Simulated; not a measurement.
# Field-gradient calculation of Ca3P2O8 (part 1 of 2)

System: Ca3P2O8 (13 atoms in the cell).
Method: DFT, r2SCAN, plane-wave PAW, default files, scalar-relativistic, frozen cores, no spin polarisation.

It belongs to a series of runs on one base structure; here: functional r2SCAN at the relaxed positions. Figures and captions count atoms from 1; the log counts them from 0 in places.

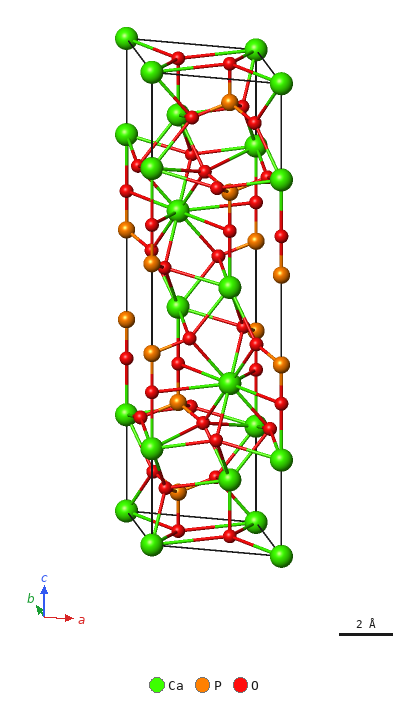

*The structure as given in the input (ball-and-stick view of the cell 3 times as large as that of the calculation, set on its symmetry axes, seen slightly off an axis).*

### The input
```yaml
crystal:
  lattice:
    - [2.6261002975, 1.5161797137, 6.23]
    - [-2.6261002975, 1.5161797137, 6.23]
    - [0.0, -3.0323594274, 6.23]
  atoms:
    - { symbol: Ca, position: [0.0, 0.0, 0.0] }
    - { symbol: Ca, position: [0.2035268071, 0.2035268071, 0.2035268071] }
    - { symbol: Ca, position: [0.7964731929, 0.7964731929, 0.7964731929] }
    - { symbol: P, position: [0.4050147073, 0.4050147073, 0.4050147073] }
    - { symbol: P, position: [0.5949852927, 0.5949852927, 0.5949852927] }
    - { symbol: O, position: [0.322898454, 0.322898454, 0.322898454] }
    - { symbol: O, position: [0.677101546, 0.677101546, 0.677101546] }
    - { symbol: O, position: [0.27178897, 0.27178897, 0.7553723625] }
    - { symbol: O, position: [0.7553723625, 0.27178897, 0.27178897] }
    - { symbol: O, position: [0.27178897, 0.7553723625, 0.27178897] }
    - { symbol: O, position: [0.2446276375, 0.72821103, 0.72821103] }
    - { symbol: O, position: [0.72821103, 0.72821103, 0.2446276375] }
    - { symbol: O, position: [0.72821103, 0.2446276375, 0.72821103] }
kpoints:
  mp_grid: { grid: [5, 5, 5] }
scf:
  occupations: { method: fermi_dirac, width: 0.02 }
hamiltonian:
  xc: r2scan
  pseudopotentials: { kind: paw, frozen_core: stored }
output:
  forces: true
  stress: true
  populations: true
  efg: { quadrupole_moments_barn: { Ca: -0.0408, O: -0.02558 } }
  write_density: true
  write_potential: true
  elf: true
  volumetric_format: npy
```

Run as:
```bash
dft run input.yaml --threads 1 --pin off --max-ram 3072MiB --backend cpu --events-out ev --progress --plain --runs-dir out
```

### Log
```
Engine: dft, x86_64-unknown-linux-gnu
Pseudopotentials: kind: paw
Pseudopotential: Ca, paw, valence charge 10, recommended cutoff 500 eV (meta_gga), Ca.paw
Pseudopotential: P, paw, valence charge 5, recommended cutoff 500 eV (meta_gga), P.paw
Pseudopotential: O, paw, valence charge 6, recommended cutoff 500 eV (meta_gga), O.paw
Functional definition: r2SCAN
  parameter k0 = 0.174
  parameter k1 = 0.065
  parameter a1 = 4.9479
  exchange = r2scan_x(k0 = k0, k1 = k1, a1 = a1)
  correlation = r2scan_c
Crystal: 13 atoms, lattice volume = 148.834 Å³
Basis set: ecut = 500 eV, 3815 PW (Γ), exchange–correlation on 216×216×216 points (64 copies of the dense FFT grid, shifted against one another)
Bands: 57, of which v1, the nominal top of the filled ones, is band 44 counted from 1 (43 counted from 0)
Symmetry: 12 space group operations
Space group: R-3m (ITA 166), of the structure as read, at distance tolerance 5.3e-5 Å
k-points: 19 of 125
Non-local potential: Ca, projectors of the file, l = 0: 3, l = 1: 2, l = 2: 2
Non-local potential: P, projectors of the file, l = 0: 2, l = 1: 2, l = 2: 2
Non-local potential: O, projectors of the file, l = 0: 2, l = 1: 2, l = 2: 1
PAW form: soft (Blöchl's): semilocal exchange-correlation on the pseudo side does not see the compensation charge
PAW frozen core: Ca, as the file was generated: the input asks for it (`frozen_core: stored`)
PAW frozen core: P, as the file was generated: the input asks for it (`frozen_core: stored`)
PAW frozen core: O, as the file was generated: the input asks for it (`frozen_core: stored`)
PAW one-centre angular grid: Ca, 302 points (default); XC on 160 Gauss nodes
PAW one-centre angular grid: P, 302 points (default); XC on 160 Gauss nodes
PAW one-centre angular grid: O, 302 points (default); XC on 160 Gauss nodes
Initial density: superposition of atomic densities (neutral atoms: chi_scale 0, normalization atom), corrected by the library's trained network
Initial wavefunctions: pseudopotential atomic-orbital guess
Functional: x = r2scan, c = r2scan; τ floored in thin density (d = 2e-4 eV/Å³)
SCF iter   1: F=—  HF=-11551.459367 eV  |F-HF|=—  |Δ(HF+E_count)|=         —  Δρ=8.85e-3  dr2=1.24e-1  dr2_τ=9.83e-1  ethr=1.77e-3  ⟨swp⟩=12.7  Hψ=7042  notcnv=0  defer=14
preconditioner: auto → Resta (q_TF=auto, 2.500 Å⁻¹)  ε∞=3.3  [insulator: Δε(μ)=6.537 eV  Ē_g=18.005 eV  σ=0.020 eV  W_gap=1.00  n_scr=34 (ndim 8)  ℏωp=27.6 eV  f_vac=0.000  D(μ)=0.00/eV (n_scr^D=0)  ε∞_Penn≈3.3]
SCF iter   2: F=—  HF=-11551.788351 eV  |F-HF|=—  |Δ(HF+E_count)|=   3.29e-1  Δρ=4.93e-3  dr2=2.41e-2  dr2_τ=2.58e-3  ethr=1.41e-4  ⟨swp⟩=4.1  Hψ=2361  notcnv=0  defer=111
SCF iter   3: F=—  HF=-11551.783573 eV  |F-HF|=—  |Δ(HF+E_count)|=   4.78e-3  Δρ=1.15e-3  dr2=1.34e-3  dr2_τ=2.41e-4  ethr=2.74e-5  ⟨swp⟩=3.4  Hψ=1852  notcnv=0  defer=111
SCF iter   4: F=—  HF=-11551.783531 eV  |F-HF|=—  |Δ(HF+E_count)|=   4.26e-5  Δρ=2.90e-4  dr2=7.00e-5  dr2_τ=1.66e-5  ethr=1.53e-6  ⟨swp⟩=2.1  Hψ=1857  notcnv=0  defer=111
SCF iter   5: F=—  HF=-11551.783738 eV  |F-HF|=—  |Δ(HF+E_count)|=   2.08e-4  Δρ=1.50e-4  dr2=2.49e-5  dr2_τ=4.30e-6  ethr=7.96e-8  ⟨swp⟩=2.1  Hψ=1882  notcnv=0  defer=111
SCF iter   6: F=—  HF=-11551.783734 eV  |F-HF|=—  |Δ(HF+E_count)|=   4.12e-6  Δρ=2.39e-5  dr2=5.54e-7  dr2_τ=1.32e-7  ethr=2.83e-8  ⟨swp⟩=2.0  Hψ=1554  notcnv=0  defer=111
SCF iter   7: F=—  HF=-11551.783735 eV  |F-HF|=—  |Δ(HF+E_count)|=   3.58e-7  Δρ=8.79e-6  dr2=1.02e-7  dr2_τ=1.12e-8  ethr=1.14e-10  ⟨swp⟩=21.2  Hψ=9881  notcnv=0
SCF iter   8: F=-11551.783735 eV  HF=-11551.783735 eV  |F-HF|=7.69e-10  |Δ(HF+E_count)|=   7.76e-9  Δρ=1.11e-6  dr2=1.32e-9  dr2_τ=2.59e-10  ethr=1.14e-10  ⟨swp⟩=8.8  Hψ=6357  notcnv=0
SCF 1 converged in 8 iterations: F = -11551.783735 eV  dr2 = 1.32e-9
  greatest PAW one-centre occupation: 0.995 electrons in one spin orbital (limit 2), on the Ca atom at site 2 (counted from 0), in its partial waves of l = 0
```

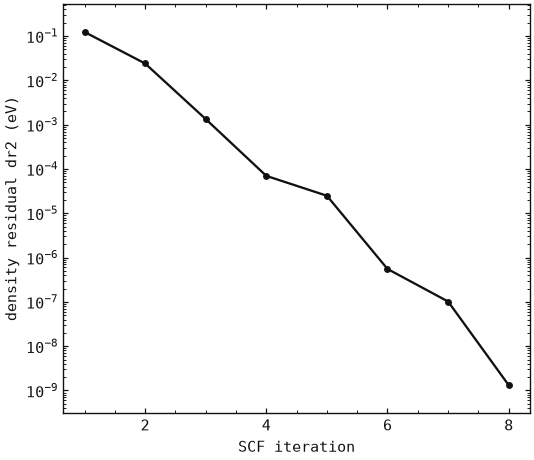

*Convergence of the self-consistent field: density residual dr2 against the SCF iteration.*

The residual falls at every step.

```
SCF converged after 8 iterations
Free energy (F): -11551.783735 eV
Harris-Foulkes:  -11551.783735 eV  (|F-HF|=7.69e-10)
Internal energy: -11551.783735 eV  (E = F + TS)
E sigma→0 (E₀):  -11551.783735 eV
Fermi energy:    9.920290 eV
--- Per-component energies (eV) ---
  E_band       = -440.192650
  E_kinetic    = 2424.949564
  E_local      = -4542.494221  (includes V_loc(G=0)·N_el)
  E_nonlocal   = 626.206022
  E_hartree    = 1515.744916
  E_xc         = -1127.925073
  E_vxc        = -1579.755070  (∫ρ·V_xc dr)
  E_paw        = -5025.642369  (= ΣΔE_a)
  E_vpaw       = -499.049368  (= ΣTr[D̂ρ^β])
  E_aug_tail   = 0.008719  (compensation charges beyond the density's cutoff)
  E_vtau       = 98.451890  (kinetic-family band-sum trace: ∫τ·v_τ [+ j·A + Jᵃ·Aᵃ] dr)
  E_ewald      = -5422.631292
  E_smearing   = -0.000000  (= −TS)
  E_closure    = 0.000000  (closes the sum)
  Σ components = -11551.783735   (vs F -11551.783735, Δ=0.00e0)
--- Forces (eV/Å), atoms counted from 1 ---
  atom   1  Ca    -0.00000000     0.00000000    -0.00000000
  atom   2  Ca    -0.00000000    -0.00000000    -0.06092110
  atom   3  Ca     0.00000000     0.00000000     0.06092110
  atom   4  P      0.00000000     0.00000000     0.02705267
  atom   5  P      0.00000000    -0.00000000    -0.02705267
  atom   6  O      0.00000000     0.00000000     0.58540261
  atom   7  O      0.00000000    -0.00000000    -0.58540261
  atom   8  O      0.00000000     0.54083660    -0.17635110
  atom   9  O     -0.46837824    -0.27041830    -0.17635110
  atom  10  O      0.46837824    -0.27041830    -0.17635110
  atom  11  O      0.46837824     0.27041830     0.17635110
  atom  12  O      0.00000000    -0.54083660     0.17635110
  atom  13  O     -0.46837824     0.27041830     0.17635110
  max |Σ_I F_I| component: 5.55e-17 eV/Å
--- Stress (GPa, compression-positive) ---
       -2.336315       0.000000       0.000000
        0.000000      -2.336315      -0.000000
        0.000000      -0.000000      -2.523874
  P = ⅓ Tr σ = -2.3988 GPa (-23.988 kbar)
--- PAW observables at the nuclei: V_zz in 10²¹ V/m², potentials from the cell's mean, atoms counted from 1 ---
  atom   1  Ca V_zz =    -4.999503   η = 0.0000   by run symmetry: allowed   C_q = +4.9322 MHz
            electrostatic potential = -2215.550706 V   contact ρ = none
  atom   2  Ca V_zz =    -4.079423   η = 0.0000   by run symmetry: allowed   C_q = +4.0245 MHz
            electrostatic potential = -2215.170431 V   contact ρ = none
  atom   3  Ca V_zz =    -4.079423   η = 0.0000   by run symmetry: allowed   C_q = +4.0245 MHz
            electrostatic potential = -2215.170431 V   contact ρ = none
  atom   4  P  V_zz =    -0.829253   η = 0.0000   by run symmetry: allowed
            electrostatic potential = -1491.498008 V   contact ρ = none
  atom   5  P  V_zz =    -0.829253   η = 0.0000   by run symmetry: allowed
            electrostatic potential = -1491.498008 V   contact ρ = none
  atom   6  O  V_zz =    +8.752258   η = 0.0000   by run symmetry: allowed   C_q = -5.4135 MHz
            electrostatic potential = -623.935925 V   contact ρ = none
  atom   7  O  V_zz =    +8.752258   η = 0.0000   by run symmetry: allowed   C_q = -5.4135 MHz
            electrostatic potential = -623.935925 V   contact ρ = none
  atom   8  O  V_zz =    +8.464276   η = 0.2885   by run symmetry: allowed   C_q = -5.2353 MHz
            electrostatic potential = -623.643543 V   contact ρ = none
  atom   9  O  V_zz =    +8.464276   η = 0.2885   by run symmetry: allowed   C_q = -5.2353 MHz
            electrostatic potential = -623.643543 V   contact ρ = none
  atom  10  O  V_zz =    +8.464276   η = 0.2885   by run symmetry: allowed   C_q = -5.2353 MHz
            electrostatic potential = -623.643543 V   contact ρ = none
  atom  11  O  V_zz =    +8.464276   η = 0.2885   by run symmetry: allowed   C_q = -5.2353 MHz
            electrostatic potential = -623.643543 V   contact ρ = none
  atom  12  O  V_zz =    +8.464276   η = 0.2885   by run symmetry: allowed   C_q = -5.2353 MHz
            electrostatic potential = -623.643543 V   contact ρ = none
  atom  13  O  V_zz =    +8.464276   η = 0.2885   by run symmetry: allowed   C_q = -5.2353 MHz
            electrostatic potential = -623.643543 V   contact ρ = none
--- Band table (eV; the first three rows and the last of 19) ---
  k-point 0: bands = ["-32.8953", "-32.8418", "-32.4976", "-14.4262", "-14.2689", "-13.2563", "-13.2113", "-13.1761", "-13.1761", "-13.0610", "-13.0610", "-12.8489", "-12.8489", "-12.4275", "-11.5507", "-11.5507", "-11.4355", "-11.4355", "-11.3690", "-11.0330", "-1.2633", "-0.9670", "1.5758", "1.5758", "1.8260", "1.9427", "2.1426", "2.1426", "3.6659", "3.6659", "3.7901", "4.5059", "4.5059", "4.8312", "4.8312", "5.6947", "5.7446", "5.7446", "6.2539", "6.2539", "6.2893", "6.2893", "6.4398", "6.7419", "13.1441", "13.3516", "13.3516", "14.4926", "14.7122", "14.7305", "14.7305", "14.7920", "14.7920", "15.2870", "15.6761", "15.6761", "15.8264"]
  k-point 1: bands = ["-32.8906", "-32.8461", "-32.4976", "-14.4786", "-14.2161", "-13.3093", "-13.2841", "-13.2637", "-13.1618", "-12.9905", "-12.9105", "-12.8691", "-12.7913", "-12.5554", "-11.5338", "-11.5249", "-11.4641", "-11.4113", "-11.3331", "-11.0557", "-1.0078", "-0.7826", "1.5536", "1.6903", "1.7248", "1.9562", "2.1786", "2.2546", "3.4452", "3.7107", "3.9076", "4.4977", "4.5060", "4.6701", "4.7964", "5.2375", "5.6281", "5.6434", "6.0069", "6.1716", "6.1971", "6.2795", "6.4024", "6.5991", "13.4273", "13.6577", "13.7163", "14.5338", "14.7813", "14.7874", "14.9324", "15.0169", "15.0413", "15.3555", "15.4856", "15.6464", "15.6787"]
  k-point 2: bands = ["-32.8799", "-32.8563", "-32.4976", "-14.5577", "-14.0875", "-13.4967", "-13.3435", "-13.3429", "-13.0145", "-12.9805", "-12.8606", "-12.8567", "-12.7712", "-12.5270", "-11.7566", "-11.4926", "-11.4196", "-11.3664", "-11.2120", "-11.0927", "-0.5474", "-0.4037", "1.4954", "1.5847", "1.9153", "1.9873", "2.1528", "2.4448", "3.3687", "3.8930", "3.9391", "3.9809", "4.2643", "4.3610", "4.7570", "4.9943", "5.1719", "5.5065", "5.6966", "6.1165", "6.1743", "6.2253", "6.2914", "6.5417", "13.7976", "14.0092", "14.3108", "14.5358", "14.7971", "14.8812", "14.9222", "15.1150", "15.4229", "15.5478", "15.6469", "15.6737", "15.8957"]
  k-point 18: bands = ["-32.8903", "-32.8462", "-32.4978", "-14.4743", "-14.4326", "-13.2796", "-13.2720", "-13.0949", "-12.9925", "-12.9679", "-12.9058", "-12.8400", "-12.6798", "-12.5779", "-11.6118", "-11.5351", "-11.5104", "-11.3978", "-11.3327", "-11.3152", "-0.7025", "-0.6475", "1.3429", "1.6066", "1.7104", "1.7353", "2.1514", "2.4661", "3.6899", "3.8732", "3.9194", "4.2045", "4.2341", "4.7074", "4.7239", "4.8347", "5.3366", "5.5686", "6.1357", "6.3300", "6.4029", "6.4580", "6.6099", "6.7295", "13.1504", "13.3421", "14.2839", "14.3871", "14.5873", "14.6892", "14.9735", "15.0370", "15.0866", "15.2723", "15.3433", "15.5501", "15.7515"]
--- Löwdin populations: 13 sites ---
  site symbol       q [e]
     0     Ca      8.2633
     1     Ca      8.2752
     2     Ca      8.2752
     3      P      2.8562
     4      P      2.8562
     5      O      7.0027
     6      O      7.0027
     7      O      7.0153
     8      O      7.0153
     9      O      7.0153
    10      O      7.0153
    11      O      7.0153
    12      O      7.0153
  spilling = 0.015643 (of n_electrons = 88.000000)
```

### File populations.tsv
```
# site	symbol	l	j	q
# orbitals = lowdin
# n_electrons = 88.000000
# spilling = 0.015643
0	Ca	0_3S	-	1.988835
0	Ca	0_4S	-	0.282200
0	Ca	1_3P	-	5.992263
1	Ca	0_3S	-	1.985042
1	Ca	0_4S	-	0.301876
1	Ca	1_3P	-	5.988308
2	Ca	0_3S	-	1.985042
2	Ca	0_4S	-	0.301876
2	Ca	1_3P	-	5.988308
3	P	0_3S	-	0.777906
3	P	1_3P	-	2.078333
4	P	0_3S	-	0.777906
4	P	1_3P	-	2.078333
5	O	0_2S	-	1.747485
5	O	1_2P	-	5.255221
6	O	0_2S	-	1.747485
6	O	1_2P	-	5.255221
7	O	0_2S	-	1.757433
7	O	1_2P	-	5.257870
8	O	0_2S	-	1.757433
8	O	1_2P	-	5.257870
9	O	0_2S	-	1.757433
9	O	1_2P	-	5.257870
10	O	0_2S	-	1.757433
10	O	1_2P	-	5.257870
11	O	0_2S	-	1.757433
11	O	1_2P	-	5.257870
12	O	0_2S	-	1.757433
12	O	1_2P	-	5.257870
```

Time and hardware: the run behind this (13 atoms in its input) needed 19 s of wall time on one thread of AMD EPYC 9R14 (Zen 4), with a peak memory of 1.2 GiB. The host was shared, and the program was a development build.
